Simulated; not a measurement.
# CH₅ (doublet): correlated methods under varied settings at distance C1–H5 along a hydrogen transfer = 1.160 Å

What do other methods and options give for CH₅ (doublet) at this geometry, and how long do they take?

Computed with an electronic-structure code, Gaussian basis. Level: the settings change from run to run.

5 further runs of the same task are left out: 3 that didn't finish, 2 set aside as unsound or not needed.

**1. The system**

The geometry derives from fragments relaxed apart (PBE0/def2-TZVP) and kept rigid, so it is no stationary point. A hydrogen atom is moved between rigid fragments.

6 atoms, charge 0, spin multiplicity 2.

Atoms are counted from 1 here; the program's logs count them from 0.

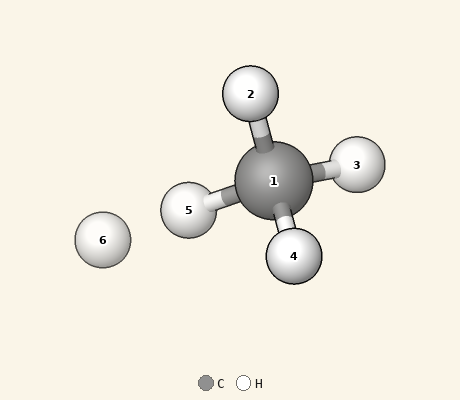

The geometry (carbon grey, hydrogen white); atoms are numbered from 1 in the order of the file.

Coordinates:

| atom | x (Å) | y (Å) | z (Å) |
| --- | --- | --- | --- |
| C1 | -0.1418 | 0.0000 | 0.0000 |
| H2 | -0.5050 | 1.0273 | 0.0000 |
| H3 | -0.5050 | -0.5137 | 0.8897 |
| H4 | -0.5050 | -0.5137 | -0.8897 |
| H5 | 1.0182 | 0.0000 | 0.0000 |
| H6 | 2.1872 | 0.0000 | 0.0000 |

**2. FCI/STO-3G**

in.yaml

```yaml
crystal:
  periodic: [false, false, false]
  atoms:
    - {symbol: C, position_ang: [-0.141840, 0.000000, 0.000000]}
    - {symbol: H, position_ang: [-0.505046, 1.027301, 0.000000]}
    - {symbol: H, position_ang: [-0.505046, -0.513650, 0.889668]}
    - {symbol: H, position_ang: [-0.505046, -0.513650, -0.889669]}
    - {symbol: H, position_ang: [1.018160, 0.000000, 0.000000]}
    - {symbol: H, position_ang: [2.187160, 0.000000, 0.000000]}
basis:
  gaussian: {orbitals: STO-3G}
magnetization: {spin_polarized: false, initial_magnetization: 1}
correlation: {method: fci, electrons: outside_noble_gas}
accuracy: high
```

Run with:

```sh
$ dft run in.yaml --threads 1 --pin off --events-out ev --progress --plain --max-ram 2393MiB
```

The program printed:

```text
Functional definition: HF
  name "HF"
  cite "Fock, Z. Phys. 61, 126 (1930) doi:10.1007/BF01340294"
  parent pbe
  exchange = exact_x
  correlation = 0
143 factors; integrals over basis functions are off by at most 1.3e-8 eV
mean field evaluation 1: about -1092.1518 eV, gradient 7.3e0 eV
mean field evaluation 2: about -1092.2032 eV, gradient 7.2e0 eV
mean field evaluation 4: about -1092.9259 eV, gradient 1.0e0 eV
mean field evaluation 8: about -1092.9424 eV, gradient 2.3e-4 eV
mean field -1092.94243284 eV, -40.1648935838 hartree, gradient 6.1e-9 eV, S^2 0.750000; 0 other end points of the search recorded, 0 dependent functions left out
mean field evaluation 16: about -1092.8657 eV, gradient 3.4e0 eV
1 core orbitals not correlated: weight in the atoms' cores, before any rotation towards them, 1.000 or more for the frozen orbitals, at most 0.000 for the correlated occupied ones
reference -1092.94243284 eV, -40.1648935838 hartree; 5, 4 occupied and 4, 5 virtual orbitals, 143 factors
state -1095.27113068 eV, -40.2504716511 hartree
Total energy: -1095.27113068 eV, -40.2504716511 hartree
```

Wall time 0.24 s (1 thread of AMD EPYC 7R13, shared host).

From the report: 8,036 determinants, symmetry A'.

**3. BCCD on ROHF/cc-pVDZ**

in.yaml: that of step 2 with these lines changed.

```diff
@@ -10,5 +10,6 @@
 basis:
-  gaussian: {orbitals: STO-3G}
+  gaussian: {orbitals: cc-pVDZ}
 magnetization: {spin_polarized: false, initial_magnetization: 1}
-correlation: {method: fci, electrons: outside_noble_gas}
-accuracy: high
+hamiltonian: {pseudopotentials: {relativity: scalar}}
+correlation: {method: bccd, electrons: all, diis_vectors: 1}
+scf: {omitted_lower_state_checks: [cluster_reference]}
```

Launched as before.

The program printed, cut to the lines that bear on the results:

```text
Functional definition: HF
  name "HF"
  cite "Fock, Z. Phys. 61, 126 (1930) doi:10.1007/BF01340294"
  parent pbe
[...]
346 factors; integrals over basis functions are off by at most 1.2e-3 eV
[...]
mean field -1107.05931093 eV, -40.6836792849 hartree, gradient 2.5e-6 eV, S^2 0.750000; 0 other end points of the search recorded, 0 dependent functions left out
reference -1107.05931093 eV, -40.6836792849 hartree; 6, 5 occupied and 33, 34 virtual orbitals, 346 factors
second order -4.68028685 eV of doubles, -0.04540786 eV of singles
cycle   1  -5.23566189 eV  change   -5.1e-1 eV  update   4.7e-2
[...]
cycle  13  -5.41818949 eV  change   -1.1e-6 eV  update   5.8e-6
Total energy: -1112.47750042 eV, -40.8827940762 hartree
Relativity: scalar
Checks for a lower state left out: cluster_reference
```

Run time: 0.78 s. Hardware: 1 thread of AMD EPYC 7R13, shared host.

From the report: correlation -5.4182 eV; largest double amplitude 0.03.

**4. CCSD on UHF/cc-pVDZ**

in.yaml: that of step 3 with these lines changed.

```diff
@@ -11,5 +11,5 @@
   gaussian: {orbitals: cc-pVDZ}
-magnetization: {spin_polarized: false, initial_magnetization: 1}
-hamiltonian: {pseudopotentials: {relativity: scalar}}
-correlation: {method: bccd, electrons: all, diis_vectors: 1}
-scf: {omitted_lower_state_checks: [cluster_reference]}
+magnetization: {spin_polarized: true, initial_magnetization: 1}
+correlation: {method: ccsd, electrons: valence}
+scf: {lower_state_search: off}
+output: {forces: true}
```

Same command.

The program printed, cut to the lines that bear on the results:

```text
Functional definition: HF
  name "HF"
  cite "Fock, Z. Phys. 61, 126 (1930) doi:10.1007/BF01340294"
  parent pbe
[...]
346 factors; integrals over basis functions are off by at most 1.2e-3 eV
[...]
mean field -1106.77083434 eV, -40.6730779657 hartree, gradient 1.3e-6 eV, S^2 0.762409; 0 other end points of the search recorded, 0 dependent functions left out
1 core orbitals not correlated: weight in the atoms' cores, before any rotation towards them, 1.000 or more for the frozen orbitals, at most 0.000 for the correlated occupied ones
reference -1106.77083434 eV, -40.6730779657 hartree; 5, 4 occupied and 33, 34 virtual orbitals, 346 factors
second order -4.55541021 eV of doubles, -0.00000000 eV of singles
cycle   1  -5.06023296 eV  change   -5.0e-1 eV  update   4.6e-2
[...]
cycle  10  -5.25512791 eV  change   -1.3e-6 eV  update   2.1e-6
[...]
Total energy: -1112.02596225 eV, -40.8662003544 hartree
Atom 0 at    -0.141840     0.000000     0.000000 Å, force     0.302280     0.000017     0.000000 eV/Å
Atom 1 at    -0.505046     1.027301     0.000000 Å, force    -0.018823     0.493750    -0.000000 eV/Å
Atom 2 at    -0.505046    -0.513650     0.889668 Å, force    -0.018829    -0.246883     0.427612 eV/Å
Atom 3 at    -0.505046    -0.513650    -0.889669 Å, force    -0.018829    -0.246883    -0.427612 eV/Å
Atom 4 at     1.018160     0.000000     0.000000 Å, force    -1.148886    -0.000000     0.000000 eV/Å
Atom 5 at     2.187160     0.000000     0.000000 Å, force     0.903088     0.000000     0.000000 eV/Å
Dipole moment:    -0.105757    -0.000000    -0.000000 e Å
Checks for a lower state left out: starts, cluster_reference, orbital_swaps, neighbouring_geometries, increment
```

Run time: 1.2 s. Hardware: 1 thread of AMD EPYC 7R13, shared host.

From the report: ⟨S²⟩ of the determinant 0.762 (pure doublet: 0.75); correlation -5.2551 eV; T1 0.010; largest double amplitude 0.03.

**5. CCSDT on UHF/cc-pVDZ**

in.yaml: that of step 4 with these lines changed.

```diff
@@ -12,4 +12,4 @@
 magnetization: {spin_polarized: true, initial_magnetization: 1}
-correlation: {method: ccsd, electrons: valence}
-scf: {lower_state_search: off}
+hamiltonian: {pseudopotentials: {relativity: scalar}}
+correlation: {method: ccsdt, electrons: all}
 output: {forces: true}
```

Same command.

The program printed, cut to the lines that bear on the results:

```text
Functional definition: HF
  name "HF"
  cite "Fock, Z. Phys. 61, 126 (1930) doi:10.1007/BF01340294"
  parent pbe
[...]
714 factors; integrals over basis functions are off by at most 1.4e-7 eV
[...]
mean field -1107.15323838 eV, -40.6871310549 hartree, gradient 1.4e-6 eV, S^2 0.762423; 1 other end points of the search recorded, 0 dependent functions left out
reference -1107.15323838 eV, -40.6871310549 hartree; 6, 5 occupied and 33, 34 virtual orbitals, 714 factors
second order -4.63350935 eV of doubles, -0.00000000 eV of singles
cycle   1  -5.13398368 eV  change   -5.0e-1 eV  update   5.2e-2
[...]
cycle  13  -5.45658674 eV  change   -6.9e-7 eV  update   5.5e-7
[...]
Total energy: -1112.60982511 eV, -40.8876569188 hartree
Relativity: scalar
Atom 0 at    -0.141840     0.000000     0.000000 Å, force     0.289744     0.000017    -0.000000 eV/Å
Atom 1 at    -0.505046     1.027301     0.000000 Å, force    -0.018838     0.495747    -0.000000 eV/Å
Atom 2 at    -0.505046    -0.513650     0.889668 Å, force    -0.018844    -0.247882     0.429341 eV/Å
Atom 3 at    -0.505046    -0.513650    -0.889669 Å, force    -0.018844    -0.247882    -0.429341 eV/Å
Atom 4 at     1.018160     0.000000     0.000000 Å, force    -1.114152    -0.000000    -0.000000 eV/Å
Atom 5 at     2.187160     0.000000     0.000000 Å, force     0.880935    -0.000000     0.000000 eV/Å
Dipole moment:    -0.106591    -0.000000    -0.000000 e Å
```

Run time: 79 s. Hardware: 1 thread of AMD EPYC 7R13, shared host; peak memory 1.4 GiB.

From the report: ⟨S²⟩ of the determinant 0.762 (pure doublet: 0.75); correlation -5.4566 eV; T1 0.009; largest double amplitude 0.04.

**6. The runs in one table**

Where basis and cores are those of an earlier UCCSDT(Q)/cc-pVDZ run (-1112.1578 eV), and the state is the same kind, the miss against it is given.

| level | correlated | functions | energy (eV) | from UCCSDT(Q) (meV) | time |
| --- | --- | --- | --- | --- | --- |
| FCI/STO-3G | outside noble gas | 10 | -1095.2711 |  | 0.24 s |
| BCCD on ROHF/cc-pVDZ (relativity set) | all | 39 | -1112.4775 |  | 0.78 s |
| CCSD on UHF/cc-pVDZ | valence | 39 | -1112.0260 | 131.8 | 1.2 s |
| CCSDT on UHF/cc-pVDZ (relativity set) | all | 39 | -1112.6098 |  | 79 s |

**7. Results**

```
quantity                                        value
    runs                                            4
quickest                           FCI/STO-3G, 0.24 s
 slowest  CCSDT on UHF/cc-pVDZ (relativity set), 79 s
```

Total energies in different bases, with other cores or another treatment of relativity can't be set against each other. CCSDT on UHF/cc-pVDZ (relativity set) took 327 times as long as FCI/STO-3G; the jobs differ in more than the method.
